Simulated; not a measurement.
**CNS (doublet): one geometry, many settings at a displaced geometry (v2)**

What do other methods and options give for CNS (doublet) at this geometry, and how long do they take?

Method: the settings change from run to run; program: unnamed code, Gaussian basis.

15 further runs of the same task are left out: 3 that didn't finish, 12 set aside as unsound or not needed.

## (1) The system

The geometry is a PBE0/def2-TZVP stationary point (not a proven minimum) with its atoms shifted at random (size 0.100 Å).

3 atoms, charge 0, spin multiplicity 2.

Atoms are counted from 1 here; the program's logs count them from 0.

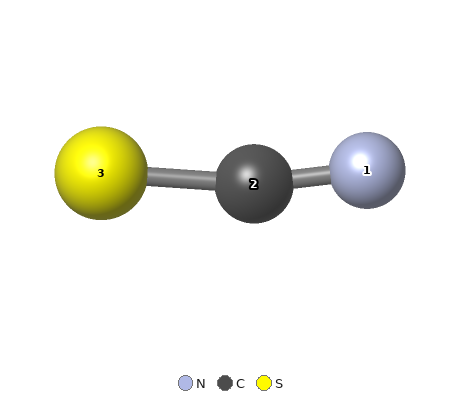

The structure; nitrogen light blue, carbon dark grey, sulfur yellow; atoms are numbered from 1 in the order of the file.

Geometry (Å):

```csv
atom,x (Å),y (Å),z (Å)
N1,0.0844,0.0052,-1.3277
C2,-0.0805,0.0136,-0.1415
S3,-0.0039,-0.0188,1.4692
```

## (2) MP2 on ROHF/6-31G

Input file in.yaml:

```yaml
crystal:
  periodic: [false, false, false]
  atoms:
    - {symbol: N, position_ang: [0.084376, 0.005225, -1.327702]}
    - {symbol: C, position_ang: [-0.080498, 0.013599, -0.141509]}
    - {symbol: S, position_ang: [-0.003878, -0.018825, 1.469211]}
basis:
  gaussian: {orbitals: 6-31G}
magnetization: {spin_polarized: false, initial_magnetization: 1}
correlation: {method: mp2, electrons: outside_noble_gas}
```

Started as:

```
> dft run in.yaml --threads 1 --pin off --events-out ev --progress --plain --max-ram 2393MiB
```

The program printed:

```text
Functional definition: HF
  name "HF"
  cite "Fock, Z. Phys. 61, 126 (1930) doi:10.1007/BF01340294"
  parent pbe
  exchange = exact_x
  correlation = 0
399 factors; integrals over basis functions are off by at most 2.0e-4 eV
mean field evaluation 1: about -13322.4640 eV, gradient 2.8e1 eV
mean field evaluation 2: about -13322.6830 eV, gradient 2.8e1 eV
mean field evaluation 4: about -13325.1478 eV, gradient 3.3e0 eV
mean field evaluation 8: about -13325.3099 eV, gradient 2.9e-1 eV
mean field evaluation 16: about -13324.5468 eV, gradient 1.0e1 eV
mean field evaluation 32: about -13325.3006 eV, gradient 9.0e-2 eV
mean field evaluation 64: about -13325.3103 eV, gradient 2.2e-2 eV
mean field -13325.31244830 eV, -489.6962002538 hartree, gradient 2.2e-6 eV, S^2 0.750000; 6 other end points of the search recorded, 0 dependent functions left out
mean field evaluation 96: about -13325.7155 eV, gradient 3.4e-1 eV
mean field evaluation 128: about -13325.7296 eV, gradient 2.0e-1 eV
mean field evaluation 160: about -13325.7304 eV, gradient 4.0e-2 eV
7 core orbitals not correlated: weight in the atoms' cores, before any rotation towards them, 1.000 or more for the frozen orbitals, at most 0.000 for the correlated occupied ones
reference -13325.31244830 eV, -489.6962002538 hartree; 8, 7 occupied and 16, 17 virtual orbitals, 399 factors
second order -6.86237684 eV of doubles, -0.05607353 eV of singles
Total energy: -13332.23089867 eV, -489.9504486153 hartree
```

It took 1.1 s on 1 thread of Arm Neoverse V1, shared host.

## (3) MP2 on UHF/cc-pVDZ

Edit in.yaml of step 2 so:

```diff
@@ -7,4 +7,6 @@
 basis:
-  gaussian: {orbitals: 6-31G}
-magnetization: {spin_polarized: false, initial_magnetization: 1}
+  gaussian: {orbitals: cc-pVDZ}
+magnetization: {spin_polarized: true, initial_magnetization: 1}
 correlation: {method: mp2, electrons: outside_noble_gas}
+accuracy: high
+output: {forces: true}
```

Launched as before.

The program printed, cut to the lines that bear on the results:

```text
Functional definition: HF
  name "HF"
  cite "Fock, Z. Phys. 61, 126 (1930) doi:10.1007/BF01340294"
  parent pbe
[...]
919 factors; integrals over basis functions are off by at most 3.7e-9 eV
[...]
mean field -13328.60427758 eV, -489.8171727484 hartree, gradient 8.3e-8 eV, S^2 0.981399; 6 other end points of the search recorded, 0 dependent functions left out
7 core orbitals not correlated: weight in the atoms' cores, before any rotation towards them, 1.000 or more for the frozen orbitals, at most 0.000 for the correlated occupied ones
reference -13328.60427758 eV, -489.8171727484 hartree; 8, 7 occupied and 31, 32 virtual orbitals, 919 factors
second order -9.88007550 eV of doubles, -0.00000000 eV of singles
[...]
Total energy: -13338.48435308 eV, -490.1802588263 hartree
Atom 0 at     0.084376     0.005225    -1.327702 Å, force    -0.990470     0.091053     4.038493 eV/Å
Atom 1 at    -0.080498     0.013599    -0.141509 Å, force     1.251762    -0.113946    -5.189319 eV/Å
Atom 2 at    -0.003878    -0.018825     1.469211 Å, force    -0.261293     0.022893     1.150826 eV/Å
Dipole moment:    -0.039140    -0.001359     0.535195 e Å
```

It took 3.6 s on 1 thread of Arm Neoverse V1, shared host.

From the report: ⟨S²⟩ of the determinant 0.981 (pure doublet: 0.75).

## (4) CCSD(T)/def2-SVP

Input file in.yaml:

```yaml
crystal:
  periodic: [false, false, false]
  atoms:
    - {symbol: N, position_ang: [0.084376, 0.005225, -1.327702]}
    - {symbol: C, position_ang: [-0.080498, 0.013599, -0.141509]}
    - {symbol: S, position_ang: [-0.003878, -0.018825, 1.469211]}
basis:
  gaussian: {orbitals: def2-SVP, point_charges: [{charge: 1.00, position_ang: [3.099, -0.550, -0.047]}]}
magnetization: {spin_polarized: true, initial_magnetization: 1}
hamiltonian: {xc: {name: r2SCAN}}
correlation: {method: ccsd_t, electrons: all, diis_vectors: 1}
```

Launched as before.

The program printed, cut to the lines that bear on the results:

```text
Functional definition: r2SCAN
  name "r2SCAN"
  cite "Furness, Kaplan, Ning, Perdew & Sun, J. Phys. Chem. Lett. 11, 8208 (2020) doi:10.1021/acs.jpclett.0c02405"
  cite "Furness, Kaplan, Ning, Perdew & Sun, J. Phys. Chem. Lett. 11, 9248 (2020) doi:10.1021/acs.jpclett.0c03077"
  parent r2scan
[...]
448 factors; integrals over basis functions are off by at most 1.1e-3 eV
[...]
mean field -13353.08812497 eV, -490.7169375445 hartree, gradient 1.7e-6 eV, S^2 0.771527; 4 other end points of the search recorded, 0 dependent functions left out
reference -13322.29942180 eV, -489.5854735723 hartree; 15, 14 occupied and 31, 32 virtual orbitals, 448 factors
second order -11.56441154 eV of doubles, -0.43864750 eV of singles
cycle   1  -11.17072381 eV  change    8.3e-1 eV  update   1.2e-1
[...]
cycle  21  -11.79638508 eV  change    8.3e-6 eV  update   2.8e-5
perturbative correction -0.56790161 eV, -0.0208699992 hartree
Total energy: -13334.66370849 eV, -490.0398527274 hartree
```

Wall time 15 s (1 thread of Arm Neoverse V1, shared host).

From the report: ⟨S²⟩ of the determinant 0.772 (pure doublet: 0.75); correlation -12.3643 eV; T1 0.015; largest double amplitude 0.08. The orbitals are Kohn-Sham ones, so correlation energy and T1 don't compare with those on Hartree-Fock orbitals.

## (5) MP2 on UHF/cc-pVDZ

Input file in.yaml:

```yaml
crystal:
  periodic: [false, false, false]
  atoms:
    - {symbol: N, position_ang: [0.084376, 0.005225, -1.327702]}
    - {symbol: C, position_ang: [-0.080498, 0.013599, -0.141509]}
    - {symbol: S, position_ang: [-0.003878, -0.018825, 1.469211]}
basis:
  gaussian: {orbitals: cc-pVDZ}
magnetization: {spin_polarized: true, initial_magnetization: 1}
correlation: {method: mp2, electrons: all}
output: {forces: true}
```

The command is unchanged.

The program printed, cut to the lines that bear on the results:

```text
Functional definition: HF
  name "HF"
  cite "Fock, Z. Phys. 61, 126 (1930) doi:10.1007/BF01340294"
  parent pbe
[...]
465 factors; integrals over basis functions are off by at most 8.5e-4 eV
[...]
mean field -13328.60423453 eV, -489.8171711665 hartree, gradient 3.9e-6 eV, S^2 0.981400; 6 other end points of the search recorded, 0 dependent functions left out
reference -13328.60423453 eV, -489.8171711665 hartree; 15, 14 occupied and 31, 32 virtual orbitals, 465 factors
second order -10.18673821 eV of doubles, -0.00000000 eV of singles
[...]
Total energy: -13338.79097274 eV, -490.1915268910 hartree
Atom 0 at     0.084376     0.005225    -1.327702 Å, force    -1.006388     0.092334     4.117190 eV/Å
Atom 1 at    -0.080498     0.013599    -0.141509 Å, force     1.274744    -0.117199    -5.196620 eV/Å
Atom 2 at    -0.003878    -0.018825     1.469211 Å, force    -0.268357     0.024865     1.079430 eV/Å
Dipole moment:    -0.039114    -0.001368     0.535617 e Å
```

Wall time 2.1 s (1 thread of Arm Neoverse V1, shared host).

From the report: ⟨S²⟩ of the determinant 0.981 (pure doublet: 0.75).

## (6) NEVPT2(1,2)/STO-3G

Input file in.yaml:

```yaml
crystal:
  periodic: [false, false, false]
  atoms:
    - {symbol: N, position_ang: [0.084376, 0.005225, -1.327702]}
    - {symbol: C, position_ang: [-0.080498, 0.013599, -0.141509]}
    - {symbol: S, position_ang: [-0.003878, -0.018825, 1.469211]}
basis:
  gaussian: {orbitals: STO-3G}
magnetization: {spin_polarized: false, initial_magnetization: 1}
correlation: {method: sc_nevpt2, electrons: all, active_space: {window: {electrons: 1, orbitals: 2}}}
```

The command is unchanged.

The program printed, cut to the lines that bear on the results:

```text
Functional definition: HF
  name "HF"
  cite "Fock, Z. Phys. 61, 126 (1930) doi:10.1007/BF01340294"
  parent pbe
[...]
231 factors; integrals over basis functions are off by at most 2.8e-5 eV
[...]
mean field -13177.57757852 eV, -484.2670439279 hartree, gradient 2.4e-6 eV, S^2 0.750000; 6 other end points of the search recorded, 0 dependent functions left out
reference -13177.57757852 eV, -484.2670439279 hartree; 15, 14 occupied and 4, 5 virtual orbitals, 231 factors
state -13177.57757852 eV, -484.2670439279 hartree
state -13177.57757852 eV, -484.2670439279 hartree; corrected -13182.15060814 eV, -484.4350996667 hartree
WARN: 1 active orbitals are nearly empty or full. The corrections depend on them more than the energy does, and are more stable in an active space without them
Total energy: -13182.15060814 eV, -484.4350996667 hartree
```

It took 0.72 s on 1 thread of Arm Neoverse V1, shared host.

From the report: 2 determinants; active occupations 1.00, 0.00. The report marks this result as in doubt.

## (7) CCSD(T) on ROHF/cc-pVDZ

Edit in.yaml of step 6 so:

```diff
@@ -7,4 +7,5 @@
 basis:
-  gaussian: {orbitals: STO-3G}
+  gaussian: {orbitals: cc-pVDZ}
 magnetization: {spin_polarized: false, initial_magnetization: 1}
-correlation: {method: sc_nevpt2, electrons: all, active_space: {window: {electrons: 1, orbitals: 2}}}
+correlation: {method: ccsd_t, electrons: outside_noble_gas, diis_vectors: 12}
+output: {forces: true}
```

Launched as before.

The program printed, cut to the lines that bear on the results:

```text
Functional definition: HF
  name "HF"
  cite "Fock, Z. Phys. 61, 126 (1930) doi:10.1007/BF01340294"
  parent pbe
[...]
465 factors; integrals over basis functions are off by at most 8.5e-4 eV
[...]
mean field -13328.12374945 eV, -489.7995136656 hartree, gradient 2.2e-6 eV, S^2 0.750000; 9 other end points of the search recorded, 0 dependent functions left out
[...]
determinant -13328.12374945 eV, -489.7995136656 hartree, with singles and doubles -13339.43342859 eV, -490.2151367078 hartree
determinant -13328.10281243 eV, -489.7987442443 hartree, with singles and doubles -13339.42013104 eV, -490.2146480322 hartree
determinant -13328.12374945 eV, -489.7995136656 hartree, with singles and doubles -13339.43424732 eV, -490.2151667957 hartree
determinant -13328.10281243 eV, -489.7987442443 hartree, with singles and doubles -13339.42058231 eV, -490.2146646158 hartree
[...]
7 core orbitals not correlated: weight in the atoms' cores, before any rotation towards them, 1.000 or more for the frozen orbitals, at most 0.000 for the correlated occupied ones
reference -13328.12374945 eV, -489.7995136656 hartree; 8, 7 occupied and 31, 32 virtual orbitals, 465 factors
second order -10.78534405 eV of doubles, -0.10724335 eV of singles
cycle   1  -11.31050300 eV  change   -5.1e-6 eV  update   3.5e-6
[...]
cycle   4  -11.31050221 eV  change   -4.3e-9 eV  update   5.0e-9
perturbative correction -0.51314689 eV, -0.0188578002 hartree
[...]
Total energy: -13339.94739855 eV, -490.2340247556 hartree
Atom 0 at     0.084376     0.005225    -1.327702 Å, force    -0.251629     0.041543    -0.369064 eV/Å
Atom 1 at    -0.080498     0.013599    -0.141509 Å, force     0.385140    -0.036149    -1.513998 eV/Å
Atom 2 at    -0.003878    -0.018825     1.469211 Å, force    -0.133511    -0.005394     1.883062 eV/Å
Dipole moment:    -0.034611    -0.001041     0.461086 e Å
```

Run time: 14 s. Hardware: 1 thread of Arm Neoverse V1, shared host.

From the report: correlation -11.8236 eV; T1 0.030; largest double amplitude 0.08.

## (8) MRCISD+Q(relaxed)(15,8)/6-31G

Input file in.yaml:

```yaml
crystal:
  periodic: [false, false, false]
  atoms:
    - {symbol: N, position_ang: [0.084376, 0.005225, -1.327702]}
    - {symbol: C, position_ang: [-0.080498, 0.013599, -0.141509]}
    - {symbol: S, position_ang: [-0.003878, -0.018825, 1.469211]}
basis:
  gaussian: {orbitals: 6-31G}
magnetization: {spin_polarized: false, initial_magnetization: 1}
correlation: {method: fic_mrcisd_q_relaxed, electrons: valence, active_space: {window: {electrons: 15, orbitals: 8}}}
```

Same command.

The program printed, cut to the lines that bear on the results:

```text
Functional definition: HF
  name "HF"
  cite "Fock, Z. Phys. 61, 126 (1930) doi:10.1007/BF01340294"
  parent pbe
[...]
399 factors; integrals over basis functions are off by at most 2.0e-4 eV
[...]
mean field -13325.31244830 eV, -489.6962002538 hartree, gradient 2.2e-6 eV, S^2 0.750000; 6 other end points of the search recorded, 0 dependent functions left out
reference -13325.31244830 eV, -489.6962002538 hartree; 15, 14 occupied and 16, 17 virtual orbitals, 399 factors
state -13325.31244830 eV, -489.6962002538 hartree
contracted CI cycle   1: correlation 0.00000000 eV, 0.0000000000 hartree, residual 2.11e1 eV
contracted CI cycle   2: correlation -5.93243105 eV, -0.2180128200 hartree, residual 4.35e0 eV
contracted CI cycle   3: correlation -6.29869176 eV, -0.2314726528 hartree, residual 1.52e0 eV
contracted CI cycle   4: correlation -6.34984231 eV, -0.2333524007 hartree, residual 6.42e-1 eV
contracted CI cycle   5: correlation -6.35933539 eV, -0.2337012650 hartree, residual 2.86e-1 eV
contracted CI cycle   6: correlation -6.36122472 eV, -0.2337706968 hartree, residual 1.26e-1 eV
contracted CI cycle   7: correlation -6.36154818 eV, -0.2337825835 hartree, residual 5.39e-2 eV
contracted CI cycle   8: correlation -6.36160899 eV, -0.2337848182 hartree, residual 1.95e-2 eV
contracted CI cycle   9: correlation -6.36161637 eV, -0.2337850894 hartree, residual 6.58e-3 eV
contracted CI cycle  10: correlation -6.36161729 eV, -0.2337851232 hartree, residual 2.10e-3 eV
contracted CI cycle  11: correlation -6.36161738 eV, -0.2337851266 hartree, residual 6.98e-4 eV
state -13325.31244830 eV, -489.6962002538 hartree; corrected -13332.43064198 eV, -489.9577890466 hartree
Total energy: -13332.43064198 eV, -489.9577890466 hartree
```

Wall time 2.2 s (1 thread of Arm Neoverse V1, shared host).

From the report: 6 determinants; active occupations 2.00, 2.00, 2.00, 2.00, 2.00, 2.00, 2.00, 1.00.

## (9) CCSD/cc-pVDZ

Input file in.yaml:

```yaml
crystal:
  periodic: [false, false, false]
  atoms:
    - {symbol: N, position_ang: [0.084376, 0.005225, -1.327702]}
    - {symbol: C, position_ang: [-0.080498, 0.013599, -0.141509]}
    - {symbol: S, position_ang: [-0.003878, -0.018825, 1.469211]}
basis:
  gaussian: {orbitals: cc-pVDZ}
magnetization: {spin_polarized: true, initial_magnetization: 1}
hamiltonian: {xc: {name: r2SCAN}}
correlation: {method: ccsd, electrons: valence}
scf: {omitted_lower_state_checks: [cluster_reference]}
output: {forces: true}
```

Launched as before.

The program printed, cut to the lines that bear on the results:

```text
Functional definition: r2SCAN
  name "r2SCAN"
  cite "Furness, Kaplan, Ning, Perdew & Sun, J. Phys. Chem. Lett. 11, 8208 (2020) doi:10.1021/acs.jpclett.0c02405"
  cite "Furness, Kaplan, Ning, Perdew & Sun, J. Phys. Chem. Lett. 11, 9248 (2020) doi:10.1021/acs.jpclett.0c03077"
  parent r2scan
[...]
465 factors; integrals over basis functions are off by at most 8.5e-4 eV
[...]
mean field -13358.55986335 eV, -490.9180202211 hartree, gradient 7.1e-9 eV, S^2 0.771264; 8 other end points of the search recorded, 0 dependent functions left out
7 core orbitals not correlated: weight in the atoms' cores, before any rotation towards them, 1.000 or more for the frozen orbitals, at most 0.000 for the correlated occupied ones
reference -13327.87254547 eV, -489.7902820896 hartree; 8, 7 occupied and 31, 32 virtual orbitals, 465 factors
second order -11.22076168 eV of doubles, -0.39011109 eV of singles
cycle   1  -10.84219260 eV  change    7.6e-1 eV  update   1.2e-1
[...]
cycle   5  -11.46222095 eV  change    2.0e-9 eV  update   5.6e-9
[...]
Total energy: -13339.33476642 eV, -490.2115109400 hartree
Atom 0 at     0.084376     0.005225    -1.327702 Å, force    -0.398510     0.050037     0.609369 eV/Å
Atom 1 at    -0.080498     0.013599    -0.141509 Å, force     0.544095    -0.047528    -2.407122 eV/Å
Atom 2 at    -0.003878    -0.018825     1.469211 Å, force    -0.145585    -0.002508     1.797753 eV/Å
Dipole moment:    -0.034905    -0.001123     0.470529 e Å
Checks for a lower state left out: cluster_reference
```

Wall time 35 s (1 thread of Arm Neoverse V1, shared host).

From the report: ⟨S²⟩ of the determinant 0.771 (pure doublet: 0.75); correlation -11.4622 eV; T1 0.020; largest double amplitude 0.08. The orbitals are Kohn-Sham ones, so correlation energy and T1 don't compare with those on Hartree-Fock orbitals.

## (10) CCSDT on ROHF/6-31G

Input file in.yaml:

```yaml
crystal:
  periodic: [false, false, false]
  atoms:
    - {symbol: N, position_ang: [0.084376, 0.005225, -1.327702]}
    - {symbol: C, position_ang: [-0.080498, 0.013599, -0.141509]}
    - {symbol: S, position_ang: [-0.003878, -0.018825, 1.469211]}
basis:
  gaussian: {orbitals: 6-31G}
magnetization: {spin_polarized: false, initial_magnetization: 1}
correlation: {method: ccsdt, electrons: outside_noble_gas, diis_vectors: 2}
scf: {lower_state_search: off}
```

Same command.

The program printed, cut to the lines that bear on the results:

```text
Functional definition: HF
  name "HF"
  cite "Fock, Z. Phys. 61, 126 (1930) doi:10.1007/BF01340294"
  parent pbe
[...]
658 factors; integrals over basis functions are off by at most 5.0e-8 eV
[...]
mean field -13325.31279471 eV, -489.6962129840 hartree, gradient 2.2e-6 eV, S^2 0.750000; 0 other end points of the search recorded, 0 dependent functions left out
7 core orbitals not correlated: weight in the atoms' cores, before any rotation towards them, 1.000 or more for the frozen orbitals, at most 0.000 for the correlated occupied ones
reference -13325.31279471 eV, -489.6962129840 hartree; 8, 7 occupied and 16, 17 virtual orbitals, 658 factors
second order -6.86241294 eV of doubles, -0.05607158 eV of singles
cycle   1  -6.54110637 eV  change    3.8e-1 eV  update   1.1e-1
[...]
cycle  27  -7.33093274 eV  change   -6.0e-7 eV  update   1.6e-6
Total energy: -13332.64372745 eV, -489.9656197932 hartree
Checks for a lower state left out: stability, starts, cluster_reference, orbital_swaps, neighbouring_geometries, increment
```

It took 5 s on 1 thread of Arm Neoverse V1, shared host.

From the report: correlation -7.3309 eV; T1 0.030; largest double amplitude 0.10.

## (11) The runs in one table

Where basis and cores are those of an earlier UCCSDT(Q)/cc-pVDZ run (-13340.0269 eV), and the state is the same kind, the miss against it is given. † marks a result that the program doubts.

```csv
level,correlated,functions,energy (eV),from UCCSDT(Q) (meV),time
MP2 on ROHF/6-31G,outside noble gas,31,-13332.2309,,1.1 s
MP2 on UHF/cc-pVDZ,outside noble gas,46,-13338.4844,1542.6,3.6 s
"CCSD(T)/def2-SVP (beside a point charge, on r2SCAN orbitals)",all,46,-13334.6637,,15 s
MP2 on UHF/cc-pVDZ,all,46,-13338.7910,,2.1 s
"NEVPT2(1,2)/STO-3G †",all,19,-13182.1506,,0.72 s
CCSD(T) on ROHF/cc-pVDZ,outside noble gas,46,-13339.9474,79.5,14 s
"MRCISD+Q(relaxed)(15,8)/6-31G",valence,31,-13332.4306,,2.2 s
CCSD/cc-pVDZ (on r2SCAN orbitals),valence,46,-13339.3348,692.2,35 s
CCSDT on ROHF/6-31G,outside noble gas,31,-13332.6437,,5 s
```

## (12) Outcome

```
quantity                                    value
    runs                                        9
quickest             NEVPT2(1,2)/STO-3G †, 0.72 s
 slowest  CCSD/cc-pVDZ (on r2SCAN orbitals), 35 s
```

In words: Total energies in different bases, with other cores or another treatment of relativity can't be set against each other. CCSD/cc-pVDZ (on r2SCAN orbitals) took 48 times as long as NEVPT2(1,2)/STO-3G †; the jobs differ in more than the method. Among the correlated runs with a miss given, it spans +80 to +1543 meV. Cores frozen from Kohn-Sham orbitals shift the total energy.
